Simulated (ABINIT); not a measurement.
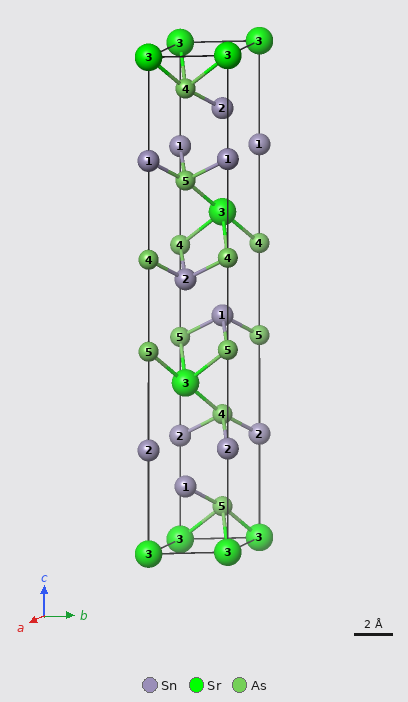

The structure as given in the input (ball-and-stick view of the cell 3 times as large as that of the calculation, set on its symmetry axes, seen slightly off an axis; atoms are numbered from 1 in the order of the input).

**Positron calculation, with input and output: SrSn₂As₂ (part 1 of 2)**

System: SrSn₂As₂ (R-3m, 5 atoms in the cell).
Method: Kohn-Sham DFT of a periodic cell, LDA, JTH PAW LDA v2.0, no spin polarisation (ABINIT 10.8.3).

The structure derives from an entry of the Crystallography Open Database.

Input file
```
# Datasets
ndtset 2

# Pseudopotentials
pp_dirpath "./"
pseudos "Sn.LDA_PW-JTH.xml, Sr.LDA_PW-JTH.xml, As.LDA_PW-JTH.xml"

# Structure
acell 9.2333930444 9.2333930444 9.2333930444 Angstrom
rprim
     0.2276519574     0.1314349189     0.9648313057
    -0.2276519574     0.1314349189     0.9648313057
     0.0000000000    -0.2628698378     0.9648313057
ntypat 3
znucl 50 38 33
natom 5
typat 1 1 2 3 3
xred
   0.7914000000   0.7914000000   0.7914000000
   0.2086000000   0.2086000000   0.2086000000
            0.0            0.0            0.0
   0.5926400000   0.5926400000   0.5926400000
   0.4073600000   0.4073600000   0.4073600000

# Plane-wave basis
ecut 16.0
pawecutdg 32.0

# Exchange and correlation
ixc 7

# SCF cycle
nstep 80

# Output
iomode 3
prteig 0
prtebands 0
prtwf 0

# Dataset 1: electrons
kptopt1 1
ngkpt1 5 5 5
nshiftk1 1
shiftk1 0.0 0.0 0.0
nband1 41
occopt1 6
tsmear1 0.136 eV
tolvrs1 1.0e-10
prtden1 1

# Dataset 2: positron in the electrons' density
positron2 1
ixcpositron2 11
getden2 1
kptopt2 0
nkpt2 1
kpt2 0.0 0.0 0.0
nband2 1
occopt2 2
occ2 1.0
posocc2 1.0
toldfe2 1.0e-7
nline2 10
nnsclo2 2
optforces2 0
optstress2 0
prtden2 0
```

Run as:
```bash
abinit run.abi > log 2>&1
```

The program's output
```
.Version 10.8.3 of ABINIT
 DATASET    1 : space group R-3 m (#166); Bravais hR (rhombohedral)
================================================================================
 Values of the parameters that define the memory need for DATASET  1.
     intxc =       0    ionmov =       0      iscf =      17    lmnmax =      18
     lnmax =       6     mgfft =      64  mpssoang =       3    mqgrid =    3001
     natom =       5  nloc_mem =       2    nspden =       1   nspinor =       1
    nsppol =       1      nsym =      12    n1xccc =       1    ntypat =       3
    occopt =       6   xclevel =       1
       mpw =        2824          nfft =      262144          nkpt =          19
 PAW method is used; the additional fine FFT grid is defined by:
   mgfftf=        90    nfftf =    729000
================================================================================
================================================================================

 DATASET    2 : space group R-3 m (#166); Bravais hR (rhombohedral)
================================================================================
 Values of the parameters that define the memory need for DATASET  2.
     intxc =       0    ionmov =       0      iscf =      17    lmnmax =      18
     lnmax =       6     mgfft =      64  mpssoang =       3    mqgrid =    3001
     natom =       5  nloc_mem =       2    nspden =       1   nspinor =       1
    nsppol =       1      nsym =      12    n1xccc =       1    ntypat =       3
    occopt =       2   xclevel =       1
       mpw =        1411          nfft =      262144          nkpt =           1
 PAW method is used; the additional fine FFT grid is defined by:
   mgfftf=        90    nfftf =    729000
================================================================================
================================================================================

--------------------------------------------------------------------------------
------------- Echo of variables that govern the present computation ------------
--------------------------------------------------------------------------------
 -outvars: echo values of preprocessed input variables --------
            acell      1.7448584067E+01  1.7448584067E+01  1.7448584067E+01 Bohr
              amu      1.18710000E+02  8.76200000E+01  7.49215900E+01
             ecut      1.60000000E+01 Hartree
           getden1          0
           getden2          1
              ixc           7
      ixcpositron1          1
      ixcpositron2         11
           jdtset        1    2
           kptopt1          1
           kptopt2          0
         kptrlatt        5    0    0      0    5    0      0    0    5
          kptrlen1     3.97220432E+01
          kptrlen2     3.00000000E+01
            natom           5
            nband1         41
            nband2          1
           ndtset           2
            ngfft          64      64      64
          ngfftdg          90      90      90
             nkpt1         19
             nkpt2          1
            nline1          4
            nline2         10
           nnsclo1          0
           nnsclo2          2
            nstep          80
             nsym          12
           ntypat           3
           occopt1          6
           occopt2          2
        optforces1          2
        optforces2          0
        optstress1          1
        optstress2          0
        pawecutdg      3.20000000E+01 Hartree
         positron1          0
         positron2          1
           prtden1          1
           prtden2          0
        prtebands           0
           prteig           0
            prtwf           0
            rprim      2.2765195740E-01  1.3143491890E-01  9.6483130570E-01
                      -2.2765195740E-01  1.3143491890E-01  9.6483130570E-01
                       0.0000000000E+00 -2.6286983780E-01  9.6483130570E-01
           shiftk1     0.00000000E+00  0.00000000E+00  0.00000000E+00
           shiftk2     5.00000000E-01  5.00000000E-01  5.00000000E-01
          spgroup         166
           toldfe1     0.00000000E+00 Hartree
           toldfe2     1.00000000E-07 Hartree
           tolvrs1     1.00000000E-10
           tolvrs2     0.00000000E+00
           tsmear1     4.99790782E-03 Hartree
           tsmear2     1.00000000E-02 Hartree
            typat      1  1  2  3  3
           useylm           1
           xangst      3.4273310196E-16  8.4094153060E-17  2.1150956401E+01
                       1.1810993902E-17 -6.5382689076E-18  5.5750436003E+00
                       0.0000000000E+00  0.0000000000E+00  0.0000000000E+00
                      -3.5061915317E-16  7.5503908823E-17  1.5838896641E+01
                       2.1988430298E-18  1.0669295790E-17  1.0887103360E+01
            xcart      6.4767169698E-16  1.5891491807E-16  3.9969514899E+01
                       2.2319543749E-17 -1.2355537573E-17  1.0535305544E+01
                       0.0000000000E+00  0.0000000000E+00  0.0000000000E+00
                      -6.6257417399E-16  1.4268170911E-16  2.9931176788E+01
                       4.1552111202E-18  2.0162047000E-17  2.0573643656E+01
             xred      7.9140000000E-01  7.9140000000E-01  7.9140000000E-01
                       2.0860000000E-01  2.0860000000E-01  2.0860000000E-01
                       0.0000000000E+00  0.0000000000E+00  0.0000000000E+00
                       5.9264000000E-01  5.9264000000E-01  5.9264000000E-01
                       4.0736000000E-01  4.0736000000E-01  4.0736000000E-01
            znucl       50.00000   38.00000   33.00000

================================================================================

 chkinp: Checking input parameters for consistency, jdtset=   1.

 chkinp: Checking input parameters for consistency, jdtset=   2.

================================================================================
== DATASET  1 ==================================================================

--- !DatasetInfo
iteration_state: {dtset: 1, }
dimensions: {natom: 5, nkpt: 19, mband: 41, nsppol: 1, nspinor: 1, nspden: 1, mpw: 2824, }
cutoff_energies: {ecut:  16.0, pawecutdg:  32.0, }
electrons: {nelect:   6.80000000E+01, charge:   0.00000000E+00, occopt:   6.00000000E+00, tsmear:   4.99790782E-03, }
meta: {optdriver: 0, ionmov: 0, optcell: 0, iscf: 17, paral_kgb: 0, }
...

 Exchange-correlation functional for the present dataset will be:
  LDA: Perdew-Wang 92 LSD fit to Ceperley-Alder data - ixc=7
  J.P.Perdew and Y.Wang, PRB 45, 13244 (1992)

 Real(R)+Recip(G) space primitive vectors, cartesian coordinates (Bohr,Bohr^-1):
 R(1)=  3.9722043  2.2933532 16.8349401  G(1)=  0.1258747  0.0726738  0.0198001
 R(2)= -3.9722043  2.2933532 16.8349401  G(2)= -0.1258747  0.0726738  0.0198001
 R(3)=  0.0000000 -4.5867065 16.8349401  G(3)=  0.0000000 -0.1453476  0.0198001
 Unit cell volume ucvol=  9.2016425E+02 bohr^3
 Angles (23,13,12)=  2.63177439E+01  2.63177439E+01  2.63177439E+01 degrees

 Coarse grid specifications (used for wave-functions):

 getcut: wavevector=  0.0000  0.0000  0.0000  ngfft=  64  64  64
         ecut(hartree)=     16.000   => boxcut(ratio)=   2.03771

 Fine grid specifications (used for densities):

 getcut: wavevector=  0.0000  0.0000  0.0000  ngfft=  90  90  90
         ecut(hartree)=     32.000   => boxcut(ratio)=   2.02594

--- Pseudopotential description ------------------------------------------------
- pspini: atom type   1  psp file is ./Sn.LDA_PW-JTH.xml
 Pseudopotential format is: paw10
 basis_size (lnmax)=  6 (lmn_size= 18), orbitals=   0   0   1   1   2   2
 Spheres core radius: rc_sph= 2.51086398
 Shapefunction is BESSEL type: shapef(r,l)=aa(1,l)*jl(q(1,l)*r)+aa(2,l)*jl(q(2,l)*r)
 Radius for shape functions =  1.40702157
 Compensation charge density is not taken into account in XC energy/potential

- pspini: atom type   2  psp file is ./Sr.LDA_PW-JTH.xml
 Pseudopotential format is: paw10
 basis_size (lnmax)=  6 (lmn_size= 18), orbitals=   0   0   1   1   2   2
 Spheres core radius: rc_sph= 2.20669967
 Shapefunction is SIN type: shapef(r)=[sin(pi*r/rshp)/(pi*r/rshp)]**2
 Radius for shape functions =  1.70850426
 Compensation charge density is not taken into account in XC energy/potential

- pspini: atom type   3  psp file is ./As.LDA_PW-JTH.xml
 Pseudopotential format is: paw10
 basis_size (lnmax)=  6 (lmn_size= 18), orbitals=   0   0   1   1   2   2
 Spheres core radius: rc_sph= 2.10391912
 Shapefunction is BESSEL type: shapef(r,l)=aa(1,l)*jl(q(1,l)*r)+aa(2,l)*jl(q(2,l)*r)
 Radius for shape functions =  1.70360438
 Compensation charge density is not taken into account in XC energy/potential

   7.96084744E+03                                ecore*ucvol(ha*bohr**3)
--------------------------------------------------------------------------------

================================================================================

--- !BeginCycle
iteration_state: {dtset: 1, }
solver: {iscf: 17, nstep: 80, nline: 4, wfoptalg: 10, }
tolerances: {tolvrs: 1.00E-10, }
...

     iter   Etot(hartree)      deltaE(h)  residm     nres2
 ETOT  1  -397.86474746898    -3.979E+02 6.621E-01 1.064E+01
 ETOT  2  -399.28472119278    -1.420E+00 3.777E-02 6.615E+00
 ETOT  3  -399.27779154239     6.930E-03 8.234E-03 2.081E+00
 ETOT  4  -399.27442790716     3.364E-03 7.125E-03 8.125E-02
 ETOT  5  -399.27445750581    -2.960E-05 7.170E-03 6.823E-03
 ETOT  6  -399.27445672699     7.788E-07 4.251E-03 9.718E-04
 ETOT  7  -399.27445655396     1.730E-07 4.337E-03 4.894E-05
 ETOT  8  -399.27445662950    -7.554E-08 1.382E-03 1.851E-05
 ETOT  9  -399.27445661813     1.137E-08 8.785E-04 4.343E-06
 ETOT 10  -399.27445661490     3.235E-09 5.721E-04 4.619E-07
 ETOT 11  -399.27445661462     2.735E-10 3.902E-04 1.242E-07
 ETOT 12  -399.27445661453     9.004E-11 3.813E-04 7.160E-09
 ETOT 13  -399.27445661455    -1.734E-11 2.474E-04 1.141E-09
 ETOT 14  -399.27445661456    -5.116E-12 2.358E-04 3.562E-10
 ETOT 15  -399.27445661454     1.108E-11 1.481E-04 6.607E-11

 At SCF step   15       nres2   =  6.61E-11 < tolvrs=  1.00E-10 =>converged.

 Cartesian components of stress tensor (hartree/bohr^3)
  sigma(1 1)=  6.34918287E-05  sigma(3 2)=  0.00000000E+00
  sigma(2 2)=  6.34918267E-05  sigma(3 1)=  0.00000000E+00
  sigma(3 3)=  9.06415159E-05  sigma(2 1)=  0.00000000E+00

--- !ResultsGS
iteration_state: {dtset: 1, }
comment   : Summary of ground state results
lattice_vectors:
- [  3.9722043,   2.2933532,  16.8349401, ]
- [ -3.9722043,   2.2933532,  16.8349401, ]
- [  0.0000000,  -4.5867065,  16.8349401, ]
lattice_lengths: [  17.44858,   17.44858,   17.44858, ]
lattice_angles: [ 26.318,  26.318,  26.318, ] # degrees, (23, 13, 12)
lattice_volume:   9.2016425E+02
convergence: {deltae:  1.108E-11, res2:  6.607E-11, residm:  1.481E-04, diffor: null, }
etotal    :  -3.99274457E+02
entropy   :   0.00000000E+00
fermie    :   2.20213817E-01
cartesian_stress_tensor: # hartree/bohr^3
- [  6.34918287E-05,   0.00000000E+00,   0.00000000E+00, ]
- [  0.00000000E+00,   6.34918267E-05,   0.00000000E+00, ]
- [  0.00000000E+00,   0.00000000E+00,   9.06415159E-05, ]
pressure_GPa:  -2.1343E+00
xred      :
- [  7.9140E-01,   7.9140E-01,   7.9140E-01, Sn]
- [  2.0860E-01,   2.0860E-01,   2.0860E-01, Sn]
- [  0.0000E+00,   0.0000E+00,   0.0000E+00, Sr]
- [  5.9264E-01,   5.9264E-01,   5.9264E-01, As]
- [  4.0736E-01,   4.0736E-01,   4.0736E-01, As]
cartesian_forces: # hartree/bohr
- [ -1.83926597E-19,  -6.03862421E-19,  -1.16426764E-03, ]
- [  4.44135118E-19,   1.41943618E-19,   1.16426764E-03, ]
- [ -8.67361738E-20,  -1.41189672E-20,  -0.00000000E+00, ]
- [  3.60860460E-20,   1.23150921E-19,   1.26547730E-03, ]
- [ -2.09558394E-19,   3.52886850E-19,  -1.26547730E-03, ]
force_length_stats: {min:   8.78778077E-20, max:   1.26547730E-03, mean:   9.71897976E-04, }
...

 Integrated electronic density in atomic spheres:
 ------------------------------------------------
 Atom  Sphere_radius  Integrated_density
    1        2.51086         11.90279883
    2        2.51086         11.90279883
    3        2.20670          7.29259987
    4        2.10392         12.68072593
    5        2.10392         12.68072593

================================================================================

 ----iterations are completed or convergence reached----

 Mean square residual over all n,k,spin=   95.935E-08; max=  14.808E-05
 reduced coordinates (array xred) for    5 atoms
       0.791400000000      0.791400000000      0.791400000000
       0.208600000000      0.208600000000      0.208600000000
       0.000000000000      0.000000000000      0.000000000000
       0.592640000000      0.592640000000      0.592640000000
       0.407360000000      0.407360000000      0.407360000000
 rms dE/dt=  1.8309E-02; max dE/dt=  2.1304E-02; dE/dt below (all hartree)
    1       0.019600376062      0.019600376062      0.019600376062
    2      -0.019600376062     -0.019600376062     -0.019600376062
    3       0.000000000000      0.000000000000      0.000000000000
    4      -0.021304234582     -0.021304234582     -0.021304234582
    5       0.021304234582      0.021304234582      0.021304234582
```

Time and hardware: the ABINIT run behind this (5 atoms in its input) took 5.5 min of wall time on one thread of Arm Neoverse V1. The host was shared, so the time is rough.
